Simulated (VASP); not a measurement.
# Electron bands of Nb₃In, by element

Nb₃In, cubic, space group Pm3̄n (No. 223); a = 5.303 Å. Computed with LDA in VASP (6 × 6 × 6 k-points). The size of the dots shows how much of each state lies on each element, as shares of the weight projected on atoms.

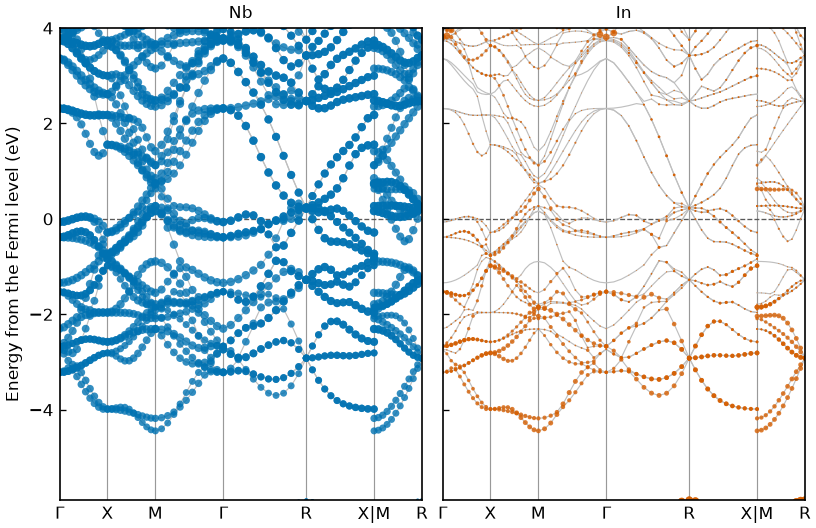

Within 0.3 eV of the Fermi level the states on these lines have 95 % of their weight on Nb and 5 % on In. Spin–orbit coupling is left out; with In in the crystal it would split and shift some of these bands, gaps included.

The run (VASP, SCF and bands, LDA, Nb3In, 8 atoms, k-mesh 6×6×6, cutoff 400 eV) took 55 s on 8 MPI ranks of Intel Xeon 6975P-C (Granite Rapids), shared host.
